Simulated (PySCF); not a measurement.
# CHO+ (SMILES C#[O+]) at revPBE/cc-pVTZ

Aim: the energy change on altering one bond length of CHO+ at revPBE/cc-pVTZ, from 2 runs. The job is set up through a Python script.

Program for the calculation: PySCF 2.14.0.

4 further runs of the same task are left out: 1 that didn't finish, 3 set aside as unsound or not needed.

**1. The molecule**

The species is CHO+ (3 atoms), meant as a singlet with charge +1. SMILES: `C#[O+]`. Geometry: relaxed at GFN2-xTB.

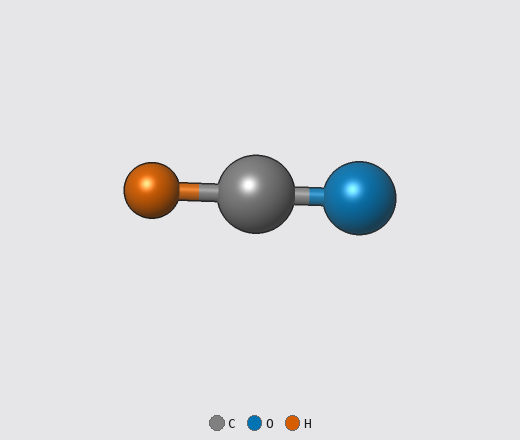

The structure, seen from a chosen angle (carbon grey, oxygen blue, hydrogen orange).

**2. A single-point energy at revPBE/cc-pVTZ**

File run.py:

```python
from pyscf import gto, dft

mol = gto.M(
    atom='''
C      0.001247     0.004498     0.001512
O      0.310293     2.004470     0.391343
H     -0.311540    -2.008968    -0.392855
''',
    verbose=3,
    unit='bohr',
    max_memory=1860,
    basis='cc-pvtz',
    spin=0,
    charge=1,
)

myscf = dft.RKS(mol, xc='revpbe')
myscf.grids.level = 5
myscf.conv_tol = 1e-10
myscf.kernel()
if not myscf.converged:
    myscf = myscf.newton().run(myscf.mo_coeff, myscf.mo_occ)

etot = myscf.e_tot
print(f'total energy: {etot:.8f} hartree')
```

Started as:

```
OMP_NUM_THREADS=1 python run.py
```

The log of the run:

```text
converged SCF energy = -113.563622067214
total energy: -113.56362207 hartree
```

Run time: 5.1 s. Hardware: 1 thread of Arm Neoverse V1, shared host; peak memory 0.34 GiB.

**3. The distorted shape at the same level**

File job.py:

```python
from pyscf import gto, dft

system = gto.Mole()
system.atom = '''
C      0.376594     2.420669     0.474754
O      0.685640     4.420642     0.864586
H     -0.311540    -2.008968    -0.392855
'''
system.max_memory = 1860
system.basis = 'cc-pvtz'
system.verbose = 4
system.charge = 1
system.unit = 'bohr'
system.build()

calc0 = dft.RKS(system, xc='revpbe')
calc0.conv_tol = 1e-10
calc0.grids.level = 5
calc0.kernel()
if not calc0.converged:
    calc0 = calc0.newton().run(calc0.mo_coeff, calc0.mo_occ)

etot = calc0.e_tot
print('E = %.10f Eh' % etot)
```

Started as:

```
OMP_NUM_THREADS=1 python job.py
```

The log of the run:

```text
PySCF version 2.14.0

[INPUT] num. atoms = 3
[INPUT] num. electrons = 14
[INPUT] charge = 1
[INPUT] spin (= nelec alpha-beta = 2S) = 0
[INPUT] symmetry False subgroup None
[INPUT] Mole.unit = bohr
[INPUT] Symbol           X                Y                Z      unit          X                Y                Z       unit  Magmom
[INPUT]  1 C      0.199284962569   1.280962869981   0.251228997593 AA    0.376594000000   2.420669000000   0.474754000000 Bohr   0.0
[INPUT]  2 O      0.362825062895   2.339303004036   0.457519208080 AA    0.685640000000   4.420642000000   0.864586000000 Bohr   0.0
[INPUT]  3 H     -0.164859868290  -1.063100083068  -0.207889913196 AA   -0.311540000000  -2.008968000000  -0.392855000000 Bohr   0.0

nuclear repulsion = 25.8119057180045
number of shells = 24
number of NR pGTOs = 100
number of NR cGTOs = 74
basis = cc-pvtz
ecp = {}

******** <class 'pyscf.dft.rks.RKS'> ********
method = RKS
initial guess = minao
damping factor = 0
level_shift factor = 0
DIIS = <class 'pyscf.scf.diis.CDIIS'>
diis_start_cycle = 1
diis_space = 8
diis_damp = 0
SCF conv_tol = 1e-10
SCF conv_tol_grad = None
SCF max_cycles = 50
direct_scf = True
direct_scf_tol = 1e-13
XC library pyscf.dft.libxc version 7.0.0
    S. Lehtola, C. Steigemann, M. J.T. Oliveira, and M. A.L. Marques.,  SoftwareX 7, 1–5 (2018)
XC functionals = revpbe
    Y. Zhang and W. Yang.,  Phys. Rev. Lett. 80, 890 (1998)
    J. P. Perdew, K. Burke, and M. Ernzerhof.,  Phys. Rev. Lett. 77, 3865 (1996)
    J. P. Perdew, K. Burke, and M. Ernzerhof.,  Phys. Rev. Lett. 78, 1396 (1997)
radial grids:
    Treutler-Ahlrichs [JCP 102, 346 (1995); DOI:10.1063/1.469408] (M4) radial grids

becke partition: Becke, JCP 88, 2547 (1988); DOI:10.1063/1.454033
pruning grids: <function nwchem_prune>
grids dens level: 5
symmetrized grids: False
atomic radii adjust function: <function treutler_atomic_radii_adjust>
small_rho_cutoff = 0
Set gradient conv threshold to 1e-05
Initial guess from minao.
tot grids = 109496
init E= -114.008114484025
  HOMO = -0.35192828527796  LUMO = -0.188534395283849  gap/eV = 4.44617
cycle= 1 E= -113.30040062603  delta_E= 0.708  |g|= 0.642  |ddm|= 1.35
  HOMO = -0.576002065739387  LUMO = -0.506006731011221  gap/eV = 1.90467
cycle= 2 E= -110.056430433099  delta_E= 3.24  |g|= 3.23  |ddm|= 1.69
  HOMO = -0.630093805061795  LUMO = -0.511584310482295  gap/eV = 3.22481
cycle= 3 E= -113.396979351391  delta_E= -3.34  |g|= 0.103  |ddm|= 1.57
  HOMO = -0.635881743420397  LUMO = -0.556662782003279  gap/eV = 2.15566
cycle= 4 E= -113.225576206818  delta_E= 0.171  |g|= 0.592  |ddm|= 0.677
  HOMO = -0.643527778042404  LUMO = -0.552595362569496  gap/eV = 2.47440
cycle= 5 E= -113.404629017171  delta_E= -0.179  |g|= 0.0582  |ddm|= 0.473
  HOMO = -0.64860526279038  LUMO = -0.55595839920754  gap/eV = 2.52105
cycle= 6 E= -113.406233241676  delta_E= -0.0016  |g|= 0.0141  |ddm|= 0.0404
  HOMO = -0.648419113430419  LUMO = -0.553361027991926  gap/eV = 2.58666
cycle= 7 E= -113.406359113546  delta_E= -0.000126  |g|= 0.00731  |ddm|= 0.0279
  HOMO = -0.647869421199678  LUMO = -0.553638787975837  gap/eV = 2.56415
cycle= 8 E= -113.406392518597  delta_E= -3.34e-05  |g|= 0.00139  |ddm|= 0.0099
  HOMO = -0.64800907903909  LUMO = -0.553686954772886  gap/eV = 2.56664
cycle= 9 E= -113.406393516623  delta_E= -9.98e-07  |g|= 7.91e-05  |ddm|= 0.00133
  HOMO = -0.648017098036828  LUMO = -0.553686052769724  gap/eV = 2.56688
cycle= 10 E= -113.406393517492  delta_E= -8.68e-10  |g|= 4.64e-05  |ddm|= 0.000109
  HOMO = -0.648014202485054  LUMO = -0.553686700969468  gap/eV = 2.56678
cycle= 11 E= -113.406393518715  delta_E= -1.22e-09  |g|= 6.93e-06  |ddm|= 4.27e-05
  HOMO = -0.648013642749293  LUMO = -0.55368671974013  gap/eV = 2.56677
cycle= 12 E= -113.406393518743  delta_E= -2.84e-11  |g|= 4.23e-07  |ddm|= 7.35e-06
  HOMO = -0.648013618835023  LUMO = -0.553686763718169  gap/eV = 2.56676
Extra cycle  E= -113.406393518744  delta_E= -3.98e-13  |g|= 7.24e-07  |ddm|= 8.48e-07
converged SCF energy = -113.406393518744
E = -113.4063935187 Eh
```

It took 6 s on 1 thread of Arm Neoverse V1, shared host; peak memory 0.34 GiB.

**4. Outcome**

Level: revPBE/cc-pVTZ.

| quantity | value |
| --- | --- |
| first shape: total energy | -113.56362 Eh |
| first shape: HOMO energy | -21.28 eV |
| first shape: LUMO energy | -11.22 eV |
| first shape: HOMO–LUMO gap | 10.06 eV |
| distorted shape: total energy | -113.40639 Eh |
| distorted shape: HOMO energy | -17.63 eV |
| distorted shape: LUMO energy | -15.07 eV |
| distorted shape: HOMO–LUMO gap | 2.57 eV |
| energy change with the C1–H3 bond stretched from 1.098 to 2.416 Å | 4.278 eV |

With the C1–H3 bond stretched from 1.098 to 2.416 Å the energy rises by 4.28 eV (413 kJ/mol). The first shape isn't relaxed at this level, so the change isn't measured from a minimum. Mulliken charges (distorted shape) run from +0.18 on C1 to +0.58 on H3; they depend strongly on the basis.
